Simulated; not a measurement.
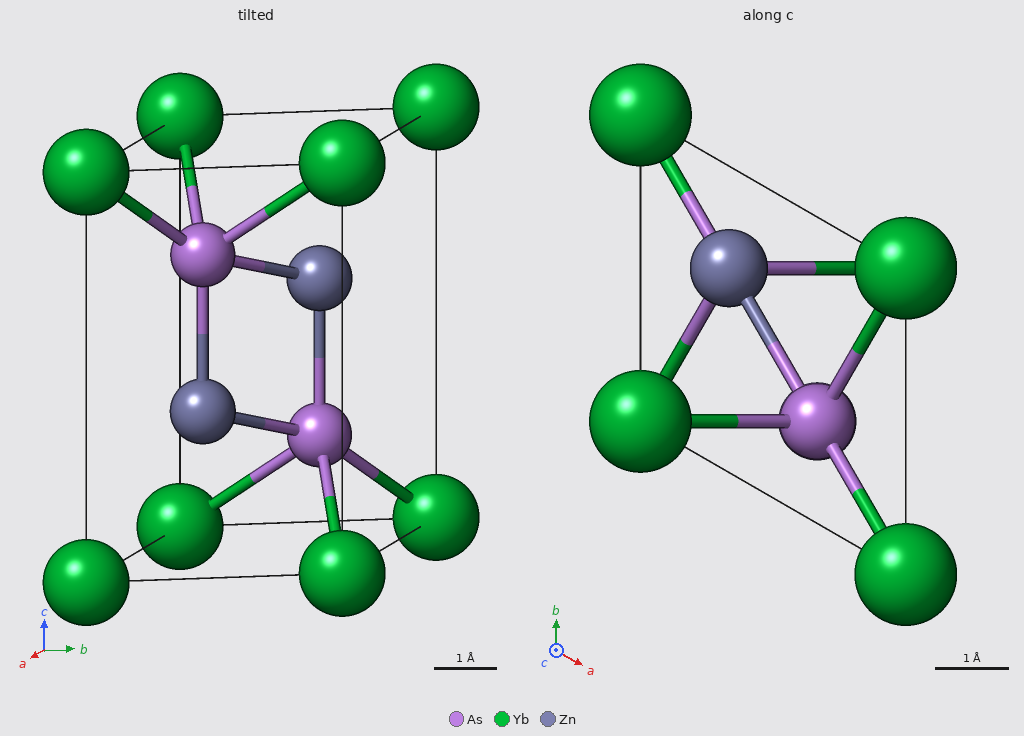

Ball-and-stick representation of a periodic structure, projected slightly off an axis and along the c axis. The wireframe shows the conventional unit cell. Cell: a = 4.206 Å, b = 4.206 Å, c = 6.847 Å, α = 90.00°, β = 90.00°, γ = 120.00°.

Describe the arrangement of the atoms.

Its composition is YbZn2As2. The lattice is primitive hexagonal and the space group P-3m1 (No. 164). Structure type: CaAl₂Si₂ type. The cell holds 5 atoms (1 Yb, 2 Zn, 2 As), Z = 1. Each As atom has four Zn and three Yb (about 2.5 to 2.6 Å to Zn, 3.0 Å to Yb) around it. Around each Yb lie six As in an octahedral arrangement at about 3.0 Å. Each Zn is bonded to four As in a tetrahedral arrangement at about 2.5 to 2.6 Å. The bonds build a three-dimensional framework.

Origin of the cell: a structure listed in the Materials Project, with elements exchanged, so it need not be a known form of the compound. Earlier steps of the study may have refined or changed the cell and positions. It was run through an electronic-structure code as a DFT input.

Timing: the PBE single point behind this (5 atoms in its input) took 4 s on 8 threads of Intel Xeon 6975P-C (Granite Rapids), with a peak memory of 0.72 GiB. Launch command: `dft run input.yaml --threads 8 --pin off --max-ram 14336MiB --backend cpu --events-out ev --progress --plain --runs-dir out`. The host was shared, and the program was a development build.
